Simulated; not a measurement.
# AlCO (quartet): PBE, BLYP, r2SCAN, PBE0, B3LYP, wB97M-V over vertical spin and charge gaps, cc-pVTZ, part 2 of 3

Gaussian basis; cc-pVTZ, all electrons in the functionals.

## (15) PBE0, charge 0, doublet

Input file in.yaml:

```yaml
crystal:
  periodic: [false, false, false]
  atoms:
    - {symbol: Al, position_ang: [0.000000, 0.000000, 1.617200]}
    - {symbol: C, position_ang: [0.000000, 0.000000, -0.229400]}
    - {symbol: O, position_ang: [0.000000, 0.000000, -1.387800]}
basis:
  gaussian: {orbitals: cc-pVTZ}
magnetization: {spin_polarized: true, initial_magnetization: 1}
hamiltonian: {xc: {name: PBE0}}
output: {orbitals: {seedname: orbitals}}
```

Launch:

```
$ dft run in.yaml --threads 2 --pin off --events-out ev --progress --plain --max-ram 15360MiB --backend cuda --devices 0, --max-vram 18GiB
```

What it wrote, cut to the lines that bear on the results:

```text
Functional definition: PBE0
  name "PBE0"
  cite "Adamo & Barone, J. Chem. Phys. 110, 6158 (1999) doi:10.1063/1.478522"
  cite "Perdew, Burke & Ernzerhof, Phys. Rev. Lett. 77, 3865 (1996) doi:10.1103/PhysRevLett.77.3865"
  parent pbe
[...]
625 factors; their error is unknown
[...]
mean field -9673.39365178 eV, -355.4906598414 hartree, gradient 2.0e-5 eV, S^2 0.755183; 1 other end points of the search recorded, 0 dependent functions left out
reference -9673.39367322 eV, -355.4906606291 hartree; 14, 13 occupied and 80, 81 virtual orbitals, 625 factors
Total energy: -9673.39367322 eV, -355.4906606291 hartree
```

It took 1.7 s on 1 × H100 (card shared with other runs) with 2 threads of AMD EPYC 7R13, shared host; peak host memory 0.79 GiB.

From the report: ⟨S²⟩ of the determinant 0.755 (pure doublet: 0.75).

From charge 0, quartet: -0.994 eV.

The fields below are evaluated on a grid from the run's orbitals.

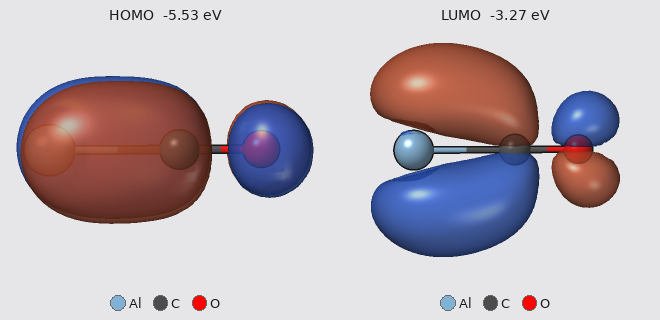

Frontier orbitals at PBE0/cc-pVTZ (alpha spin); each surface holds 70 % of the orbital's density, blue and red mark the sign.

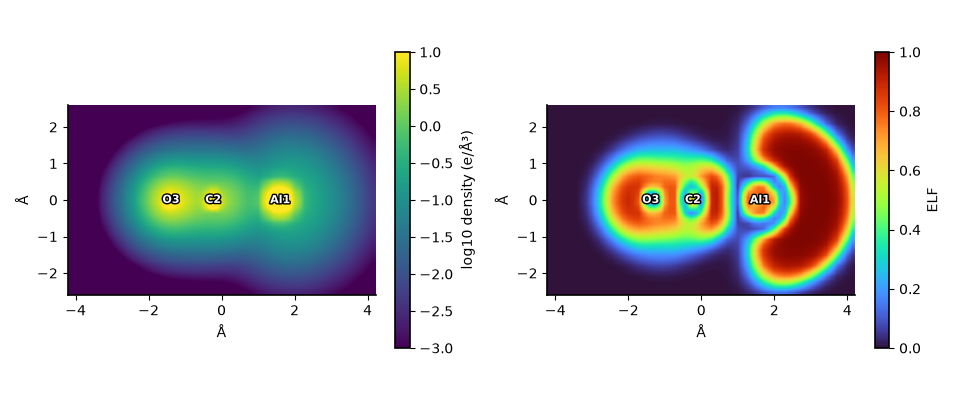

Density (left) and ELF (right) in a plane through or near 3 of the atoms.

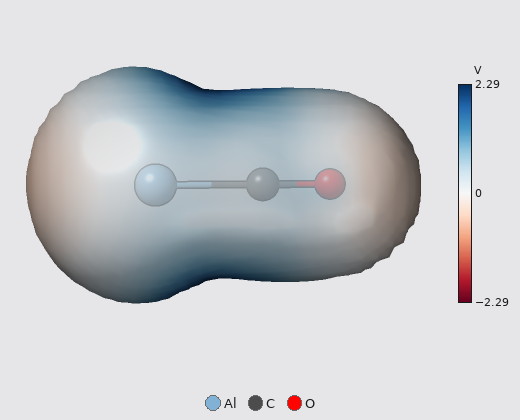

The potential that a unit positive charge feels on the 0.002 e/bohr³ surface, from -0.50 V near O3 to 2.29 V near Al1.

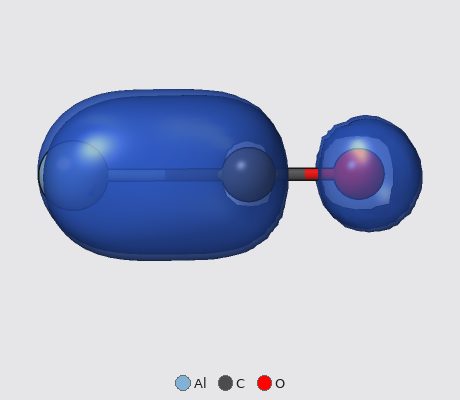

Spin density at ±0.03 e/Å³ (alpha excess blue, beta excess red).

## (16) PBE0, charge 0, sextet

Edit in.yaml of step 15 so:

```diff
@@ -8,4 +8,4 @@
   gaussian: {orbitals: cc-pVTZ}
-magnetization: {spin_polarized: true, initial_magnetization: 1}
+magnetization: {spin_polarized: true, initial_magnetization: 5}
 hamiltonian: {xc: {name: PBE0}}
-output: {orbitals: {seedname: orbitals}}
+output: {forces: true, orbitals: {seedname: orbitals}}
```

The command is unchanged.

What it wrote, cut to the lines that bear on the results:

```text
Functional definition: PBE0
  name "PBE0"
  cite "Adamo & Barone, J. Chem. Phys. 110, 6158 (1999) doi:10.1063/1.478522"
  cite "Perdew, Burke & Ernzerhof, Phys. Rev. Lett. 77, 3865 (1996) doi:10.1103/PhysRevLett.77.3865"
  parent pbe
[...]
625 factors; their error is unknown
[...]
mean field -9664.32573263 eV, -355.1574199589 hartree, gradient 1.7e-5 eV, S^2 8.757800; 2 other end points of the search recorded, 0 dependent functions left out
[...]
reference -9664.32575773 eV, -355.1574208812 hartree; 16, 11 occupied and 78, 83 virtual orbitals, 625 factors
Total energy: -9664.32575773 eV, -355.1574208812 hartree
Atom 0 at     0.000000     0.000000     1.617200 Å, force    -0.000000    -0.000000     1.246251 eV/Å
Atom 1 at     0.000000     0.000000    -0.229400 Å, force     0.000000     0.000000    16.341079 eV/Å
Atom 2 at     0.000000     0.000000    -1.387800 Å, force    -0.000000    -0.000000   -17.587330 eV/Å
Dipole moment:     0.000000     0.000000    -0.326811 e Å
```

Run time: 3.1 s. Hardware: 1 × H100 (card shared with other runs) with 2 threads of AMD EPYC 7R13, shared host; peak host memory 0.8 GiB.

From the report: ⟨S²⟩ of the determinant 8.758 (pure sextet: 8.75).

From charge 0, quartet: +8.074 eV.

## (17) PBE0, charge 1, triplet

Edit in.yaml of step 16 so:

```diff
@@ -8,3 +8,4 @@
   gaussian: {orbitals: cc-pVTZ}
-magnetization: {spin_polarized: true, initial_magnetization: 5}
+total_charge: 1
+magnetization: {spin_polarized: true, initial_magnetization: 2}
 hamiltonian: {xc: {name: PBE0}}
```

The command is unchanged.

What it wrote, cut to the lines that bear on the results:

```text
Functional definition: PBE0
  name "PBE0"
  cite "Adamo & Barone, J. Chem. Phys. 110, 6158 (1999) doi:10.1063/1.478522"
  cite "Perdew, Burke & Ernzerhof, Phys. Rev. Lett. 77, 3865 (1996) doi:10.1103/PhysRevLett.77.3865"
  parent pbe
[...]
625 factors; their error is unknown
[...]
mean field -9664.82317289 eV, -355.1757005513 hartree, gradient 4.7e-5 eV, S^2 2.001950; 2 other end points of the search recorded, 0 dependent functions left out
[...]
reference -9664.82319965 eV, -355.1757015349 hartree; 14, 12 occupied and 80, 82 virtual orbitals, 625 factors
Total energy: -9664.82319965 eV, -355.1757015349 hartree
Atom 0 at     0.000000     0.000000     1.617200 Å, force    -0.000000     0.000000     1.445949 eV/Å
Atom 1 at     0.000000     0.000000    -0.229400 Å, force     0.000000    -0.000000    -3.993353 eV/Å
Atom 2 at     0.000000     0.000000    -1.387800 Å, force    -0.000000     0.000000     2.547403 eV/Å
Dipole moment:     0.000000     0.000000     1.079152 e Å
```

Run time: 1.5 s. Hardware: 1 × H100 (card shared with other runs) with 2 threads of AMD EPYC 7R13, shared host; peak host memory 0.79 GiB.

From the report: ⟨S²⟩ of the determinant 2.002 (pure triplet: 2.00).

From charge 0, quartet: +7.577 eV.

## (18) PBE0, charge 1, quintet

Edit in.yaml of step 17 so:

```diff
@@ -9,4 +9,4 @@
 total_charge: 1
-magnetization: {spin_polarized: true, initial_magnetization: 2}
+magnetization: {spin_polarized: true, initial_magnetization: 4}
 hamiltonian: {xc: {name: PBE0}}
-output: {forces: true, orbitals: {seedname: orbitals}}
+output: {orbitals: {seedname: orbitals}}
```

Same command.

What it wrote, cut to the lines that bear on the results:

```text
Functional definition: PBE0
  name "PBE0"
  cite "Adamo & Barone, J. Chem. Phys. 110, 6158 (1999) doi:10.1063/1.478522"
  cite "Perdew, Burke & Ernzerhof, Phys. Rev. Lett. 77, 3865 (1996) doi:10.1103/PhysRevLett.77.3865"
  parent pbe
[...]
625 factors; their error is unknown
[...]
mean field -9659.14478529 eV, -354.9670236559 hartree, gradient 1.4e-5 eV, S^2 6.006284; 3 other end points of the search recorded, 0 dependent functions left out
reference -9659.14481295 eV, -354.9670246723 hartree; 15, 11 occupied and 79, 83 virtual orbitals, 625 factors
Total energy: -9659.14481295 eV, -354.9670246723 hartree
```

Wall time 10 s (1 × H100 (card shared with other runs) with 2 threads of AMD EPYC 7R13, shared host); peak host memory 0.79 GiB.

From the report: ⟨S²⟩ of the determinant 6.006 (pure quintet: 6.00).

From charge 0, quartet: +13.255 eV.

## (19) B3LYP, charge 0, quartet

Edit in.yaml of step 18 so:

```diff
@@ -8,5 +8,3 @@
   gaussian: {orbitals: cc-pVTZ}
-total_charge: 1
-magnetization: {spin_polarized: true, initial_magnetization: 4}
-hamiltonian: {xc: {name: PBE0}}
-output: {orbitals: {seedname: orbitals}}
+magnetization: {spin_polarized: true, initial_magnetization: 3}
+hamiltonian: {xc: {name: B3LYP}}
```

Same command.

What it wrote, cut to the lines that bear on the results:

```text
Functional definition: B3LYP
  name "B3LYP"
  cite "Stephens, Devlin, Chabalowski & Frisch, J. Phys. Chem. 98, 11623 (1994) doi:10.1021/j100096a001"
  cite "Becke, Phys. Rev. A 38, 3098 (1988) doi:10.1103/PhysRevA.38.3098"
  cite "Lee, Yang & Parr, Phys. Rev. B 37, 785 (1988) doi:10.1103/PhysRevB.37.785"
  cite "Vosko, Wilk & Nusair, Can. J. Phys. 58, 1200 (1980) doi:10.1139/p80-159"
[...]
616 factors; their error is unknown
[...]
mean field -9679.31833513 eV, -355.7083879385 hartree, gradient 6.2e-6 eV, S^2 3.752025; 0 other end points of the search recorded, 0 dependent functions left out
reference -9679.31851173 eV, -355.7083944285 hartree; 15, 12 occupied and 79, 82 virtual orbitals, 616 factors
Total energy: -9679.31851173 eV, -355.7083944285 hartree
```

Run time: 1.5 s. Hardware: 1 × H100 (card shared with other runs) with 2 threads of AMD EPYC 7R13, shared host; peak host memory 0.78 GiB.

From the report: ⟨S²⟩ of the determinant 3.752 (pure quartet: 3.75).

## (20) B3LYP, charge 0, doublet

Edit in.yaml of step 19 so:

```diff
@@ -8,3 +8,3 @@
   gaussian: {orbitals: cc-pVTZ}
-magnetization: {spin_polarized: true, initial_magnetization: 3}
+magnetization: {spin_polarized: true, initial_magnetization: 1}
 hamiltonian: {xc: {name: B3LYP}}
```

Same command.

What it wrote, cut to the lines that bear on the results:

```text
Functional definition: B3LYP
  name "B3LYP"
  cite "Stephens, Devlin, Chabalowski & Frisch, J. Phys. Chem. 98, 11623 (1994) doi:10.1021/j100096a001"
  cite "Becke, Phys. Rev. A 38, 3098 (1988) doi:10.1103/PhysRevA.38.3098"
  cite "Lee, Yang & Parr, Phys. Rev. B 37, 785 (1988) doi:10.1103/PhysRevB.37.785"
  cite "Vosko, Wilk & Nusair, Can. J. Phys. 58, 1200 (1980) doi:10.1139/p80-159"
[...]
616 factors; their error is unknown
[...]
mean field -9680.60073705 eV, -355.7555153397 hartree, gradient 2.0e-5 eV, S^2 0.753325; 2 other end points of the search recorded, 0 dependent functions left out
reference -9680.60091244 eV, -355.7555217852 hartree; 14, 13 occupied and 80, 81 virtual orbitals, 616 factors
Total energy: -9680.60091244 eV, -355.7555217852 hartree
```

Wall time 1.3 s (1 × H100 (card shared with other runs) with 2 threads of AMD EPYC 7R13, shared host); peak host memory 0.78 GiB.

From the report: ⟨S²⟩ of the determinant 0.753 (pure doublet: 0.75).

From charge 0, quartet: -1.282 eV.

## (21) B3LYP, charge 0, sextet

Edit in.yaml of step 20 so:

```diff
@@ -8,3 +8,3 @@
   gaussian: {orbitals: cc-pVTZ}
-magnetization: {spin_polarized: true, initial_magnetization: 1}
+magnetization: {spin_polarized: true, initial_magnetization: 5}
 hamiltonian: {xc: {name: B3LYP}}
```

Launched as before.

What it wrote, cut to the lines that bear on the results:

```text
Functional definition: B3LYP
  name "B3LYP"
  cite "Stephens, Devlin, Chabalowski & Frisch, J. Phys. Chem. 98, 11623 (1994) doi:10.1021/j100096a001"
  cite "Becke, Phys. Rev. A 38, 3098 (1988) doi:10.1103/PhysRevA.38.3098"
  cite "Lee, Yang & Parr, Phys. Rev. B 37, 785 (1988) doi:10.1103/PhysRevB.37.785"
  cite "Vosko, Wilk & Nusair, Can. J. Phys. 58, 1200 (1980) doi:10.1139/p80-159"
[...]
616 factors; their error is unknown
[...]
mean field -9671.03471906 eV, -355.4039706626 hartree, gradient 3.4e-6 eV, S^2 8.756659; 6 other end points of the search recorded, 0 dependent functions left out
reference -9671.03490360 eV, -355.4039774444 hartree; 16, 11 occupied and 78, 83 virtual orbitals, 616 factors
Total energy: -9671.03490360 eV, -355.4039774444 hartree
```

Wall time 7.5 s (1 × H100 (card shared with other runs) with 2 threads of AMD EPYC 7R13, shared host); peak host memory 0.79 GiB.

From the report: ⟨S²⟩ of the determinant 8.757 (pure sextet: 8.75).

From charge 0, quartet: +8.284 eV.

## (22) B3LYP, charge 1, triplet

Edit in.yaml of step 21 so:

```diff
@@ -8,3 +8,4 @@
   gaussian: {orbitals: cc-pVTZ}
-magnetization: {spin_polarized: true, initial_magnetization: 5}
+total_charge: 1
+magnetization: {spin_polarized: true, initial_magnetization: 2}
 hamiltonian: {xc: {name: B3LYP}}
```

Same command.

What it wrote, cut to the lines that bear on the results:

```text
Functional definition: B3LYP
  name "B3LYP"
  cite "Stephens, Devlin, Chabalowski & Frisch, J. Phys. Chem. 98, 11623 (1994) doi:10.1021/j100096a001"
  cite "Becke, Phys. Rev. A 38, 3098 (1988) doi:10.1103/PhysRevA.38.3098"
  cite "Lee, Yang & Parr, Phys. Rev. B 37, 785 (1988) doi:10.1103/PhysRevB.37.785"
  cite "Vosko, Wilk & Nusair, Can. J. Phys. 58, 1200 (1980) doi:10.1139/p80-159"
[...]
616 factors; their error is unknown
[...]
mean field -9671.86087104 eV, -355.4343311878 hartree, gradient 3.7e-5 eV, S^2 2.001651; 3 other end points of the search recorded, 0 dependent functions left out
reference -9671.86105825 eV, -355.4343380677 hartree; 14, 12 occupied and 80, 82 virtual orbitals, 616 factors
Total energy: -9671.86105825 eV, -355.4343380677 hartree
```

It took 5.5 s on 1 × H100 (card shared with other runs) with 2 threads of AMD EPYC 7R13, shared host; peak host memory 0.79 GiB.

From the report: ⟨S²⟩ of the determinant 2.002 (pure triplet: 2.00).

From charge 0, quartet: +7.457 eV.

## (23) B3LYP, charge 1, quintet

Edit in.yaml of step 22 so:

```diff
@@ -9,3 +9,3 @@
 total_charge: 1
-magnetization: {spin_polarized: true, initial_magnetization: 2}
+magnetization: {spin_polarized: true, initial_magnetization: 4}
 hamiltonian: {xc: {name: B3LYP}}
```

Same command.

What it wrote, cut to the lines that bear on the results:

```text
Functional definition: B3LYP
  name "B3LYP"
  cite "Stephens, Devlin, Chabalowski & Frisch, J. Phys. Chem. 98, 11623 (1994) doi:10.1021/j100096a001"
  cite "Becke, Phys. Rev. A 38, 3098 (1988) doi:10.1103/PhysRevA.38.3098"
  cite "Lee, Yang & Parr, Phys. Rev. B 37, 785 (1988) doi:10.1103/PhysRevB.37.785"
  cite "Vosko, Wilk & Nusair, Can. J. Phys. 58, 1200 (1980) doi:10.1139/p80-159"
[...]
616 factors; their error is unknown
[...]
mean field -9665.98746093 eV, -355.2184873476 hartree, gradient 1.2e-5 eV, S^2 6.005429; 4 other end points of the search recorded, 0 dependent functions left out
reference -9665.98765102 eV, -355.2184943333 hartree; 15, 11 occupied and 79, 83 virtual orbitals, 616 factors
Total energy: -9665.98765102 eV, -355.2184943333 hartree
```

It took 7.5 s on 1 × H100 (card shared with other runs) with 2 threads of AMD EPYC 7R13, shared host; peak host memory 0.79 GiB.

From the report: ⟨S²⟩ of the determinant 6.005 (pure quintet: 6.00).

From charge 0, quartet: +13.331 eV.

## (24) wB97M-V, charge 0, quartet

Edit in.yaml of step 23 so:

```diff
@@ -8,4 +8,4 @@
   gaussian: {orbitals: cc-pVTZ}
-total_charge: 1
-magnetization: {spin_polarized: true, initial_magnetization: 4}
-hamiltonian: {xc: {name: B3LYP}}
+magnetization: {spin_polarized: true, initial_magnetization: 3}
+hamiltonian: {xc: {name: wB97M-V}}
+output: {forces: true, orbitals: {seedname: orbitals}}
```

The command is unchanged.

What it wrote:

```text
Functional definition: wB97M-V
  name "wB97M-V"
  cite "Mardirossian & Head-Gordon, J. Chem. Phys. 144, 214110 (2016) doi:10.1063/1.4952647"
  cite "Becke, J. Chem. Phys. 107, 8554 (1997) doi:10.1063/1.475007"
  cite "Vydrov & Van Voorhis, J. Chem. Phys. 133, 244103 (2010) doi:10.1063/1.3521275"
  # Of w^i u^j: cxij and so on, Table III.
  parameter omega = 0.3/bohr
  parameter cx = 0.15
  parameter cx01 = 1.007
  parameter cx10 = 0.259
  parameter css00 = 0.443
  parameter css04 = -1.437
  parameter css10 = -4.535
  parameter css20 = -3.390
  parameter css43 = 4.278
  parameter cos00 = 1.000
  parameter cos10 = 1.358
  parameter cos20 = 2.924
  parameter cos21 = -8.812
  parameter cos60 = -1.390
  parameter cos61 = 9.142
  parameter b = 6.0
  parameter c = 0.01
  gx(w, u) = 1 - cx + cx01*u + cx10*w
  gss(w, u) = css00 + css04*u^4 + css10*w + css20*w^2 + css43*w^4*u^3
  gos(w, u) = cos00 + cos10*w + (cos20 + cos21*u)*w^2 + (cos60 + cos61*u)*w^6
  exchange = spin_sum(e_x_unif_sr(omega)*gx(b97_w, b97_u_x)) + cx*exact_x_sr(omega) + exact_x_lr(omega)
  correlation = spin_sum(e_c_pw_mod_same_spin*gss(b97_w, b97_u_same))
      + integral(e_c_pw_mod_opposite_spin*gos(b97_w_opposite, b97_u_opposite)) + vv10(b, c)
604 factors; their error is unknown
129 factors; integrals over basis functions are off by at most 7.2e-5 eV
mean field evaluation 1: about -9670.4436 eV, gradient 3.3e1 eV
mean field evaluation 2: about -9657.0988 eV, gradient 6.6e1 eV
mean field evaluation 4: about -9677.1225 eV, gradient 6.0e0 eV
mean field evaluation 8: about -9677.3964 eV, gradient 1.6e-1 eV
mean field evaluation 16: about -9677.4027 eV, gradient 1.0e-3 eV
mean field -9677.40270947 eV, -355.6379899937 hartree, gradient 5.8e-5 eV, S^2 3.753610; 0 other end points of the search recorded, 0 dependent functions left out
the calculation of the forces begins
reference -9677.40273934 eV, -355.6379910915 hartree; 15, 12 occupied and 79, 82 virtual orbitals, 604 factors
Total energy: -9677.40273934 eV, -355.6379910915 hartree
Atom 0 at     0.000000     0.000000     1.617200 Å, force     0.000000    -0.000000    -0.053100 eV/Å
Atom 1 at     0.000000     0.000000    -0.229400 Å, force    -0.000000     0.000000     0.259793 eV/Å
Atom 2 at     0.000000     0.000000    -1.387800 Å, force     0.000000    -0.000000    -0.206693 eV/Å
Dipole moment:     0.000000     0.000000     0.539167 e Å
```

It took 2.5 s on 1 × H100 (card shared with other runs) with 2 threads of AMD EPYC 7R13, shared host; peak host memory 0.85 GiB.

From the report: ⟨S²⟩ of the determinant 3.754 (pure quartet: 3.75).

## (25) wB97M-V, charge 0, doublet

Edit in.yaml of step 24 so:

```diff
@@ -8,4 +8,4 @@
   gaussian: {orbitals: cc-pVTZ}
-magnetization: {spin_polarized: true, initial_magnetization: 3}
+magnetization: {spin_polarized: true, initial_magnetization: 1}
 hamiltonian: {xc: {name: wB97M-V}}
-output: {forces: true, orbitals: {seedname: orbitals}}
+output: {orbitals: {seedname: orbitals}}
```

Launched as before.

What it wrote, cut to the lines that bear on the results:

```text
Functional definition: wB97M-V
  name "wB97M-V"
  cite "Mardirossian & Head-Gordon, J. Chem. Phys. 144, 214110 (2016) doi:10.1063/1.4952647"
  cite "Becke, J. Chem. Phys. 107, 8554 (1997) doi:10.1063/1.475007"
  cite "Vydrov & Van Voorhis, J. Chem. Phys. 133, 244103 (2010) doi:10.1063/1.3521275"
  # Of w^i u^j: cxij and so on, Table III.
[...]
  gx(w, u) = 1 - cx + cx01*u + cx10*w
[...]
      + integral(e_c_pw_mod_opposite_spin*gos(b97_w_opposite, b97_u_opposite)) + vv10(b, c)
604 factors; their error is unknown
129 factors; integrals over basis functions are off by at most 7.2e-5 eV
[...]
mean field -9678.88322365 eV, -355.6923978866 hartree, gradient 1.6e-5 eV, S^2 0.752207; 1 other end points of the search recorded, 0 dependent functions left out
reference -9678.88325488 eV, -355.6923990340 hartree; 14, 13 occupied and 80, 81 virtual orbitals, 604 factors
Total energy: -9678.88325488 eV, -355.6923990340 hartree
```

Wall time 2.1 s (1 × H100 (card shared with other runs) with 2 threads of AMD EPYC 7R13, shared host); peak host memory 0.85 GiB.

From the report: ⟨S²⟩ of the determinant 0.752 (pure doublet: 0.75).

From charge 0, quartet: -1.481 eV.

## (26) wB97M-V, charge 0, sextet

Edit in.yaml of step 25 so:

```diff
@@ -8,4 +8,4 @@
   gaussian: {orbitals: cc-pVTZ}
-magnetization: {spin_polarized: true, initial_magnetization: 1}
+magnetization: {spin_polarized: true, initial_magnetization: 5}
 hamiltonian: {xc: {name: wB97M-V}}
-output: {orbitals: {seedname: orbitals}}
+output: {forces: true, orbitals: {seedname: orbitals}}
```

Launched as before.

What it wrote:

```text
Functional definition: wB97M-V
  name "wB97M-V"
  cite "Mardirossian & Head-Gordon, J. Chem. Phys. 144, 214110 (2016) doi:10.1063/1.4952647"
  cite "Becke, J. Chem. Phys. 107, 8554 (1997) doi:10.1063/1.475007"
  cite "Vydrov & Van Voorhis, J. Chem. Phys. 133, 244103 (2010) doi:10.1063/1.3521275"
  # Of w^i u^j: cxij and so on, Table III.
  parameter omega = 0.3/bohr
  parameter cx = 0.15
  parameter cx01 = 1.007
  parameter cx10 = 0.259
  parameter css00 = 0.443
  parameter css04 = -1.437
  parameter css10 = -4.535
  parameter css20 = -3.390
  parameter css43 = 4.278
  parameter cos00 = 1.000
  parameter cos10 = 1.358
  parameter cos20 = 2.924
  parameter cos21 = -8.812
  parameter cos60 = -1.390
  parameter cos61 = 9.142
  parameter b = 6.0
  parameter c = 0.01
  gx(w, u) = 1 - cx + cx01*u + cx10*w
  gss(w, u) = css00 + css04*u^4 + css10*w + css20*w^2 + css43*w^4*u^3
  gos(w, u) = cos00 + cos10*w + (cos20 + cos21*u)*w^2 + (cos60 + cos61*u)*w^6
  exchange = spin_sum(e_x_unif_sr(omega)*gx(b97_w, b97_u_x)) + cx*exact_x_sr(omega) + exact_x_lr(omega)
  correlation = spin_sum(e_c_pw_mod_same_spin*gss(b97_w, b97_u_same))
      + integral(e_c_pw_mod_opposite_spin*gos(b97_w_opposite, b97_u_opposite)) + vv10(b, c)
604 factors; their error is unknown
129 factors; integrals over basis functions are off by at most 7.2e-5 eV
mean field evaluation 1: about -9667.2846 eV, gradient 1.6e1 eV
mean field evaluation 2: about -9668.2492 eV, gradient 1.0e1 eV
mean field evaluation 4: about -9668.8008 eV, gradient 6.7e-1 eV
mean field evaluation 8: about -9668.8102 eV, gradient 4.4e-2 eV
mean field evaluation 16: about -9668.8143 eV, gradient 4.0e-4 eV
mean field evaluation 32: about -9668.9995 eV, gradient 1.5e-5 eV
mean field -9668.99951949 eV, -355.3291784581 hartree, gradient 1.4e-5 eV, S^2 8.755526; 4 other end points of the search recorded, 0 dependent functions left out
the calculation of the forces begins
reference -9668.99954919 eV, -355.3291795495 hartree; 16, 11 occupied and 78, 83 virtual orbitals, 604 factors
Total energy: -9668.99954919 eV, -355.3291795495 hartree
Atom 0 at     0.000000     0.000000     1.617200 Å, force     0.000000    -0.000000     1.173963 eV/Å
Atom 1 at     0.000000     0.000000    -0.229400 Å, force    -0.000000     0.000000    16.593584 eV/Å
Atom 2 at     0.000000     0.000000    -1.387800 Å, force     0.000000    -0.000000   -17.767547 eV/Å
Dipole moment:     0.000000     0.000000    -0.285479 e Å
```

Run time: 11 s. Hardware: 1 × H100 (card shared with other runs) with 2 threads of AMD EPYC 7R13, shared host; peak host memory 0.85 GiB.

From the report: ⟨S²⟩ of the determinant 8.756 (pure sextet: 8.75).

From charge 0, quartet: +8.403 eV.

(Continued in part 3 of 3.)
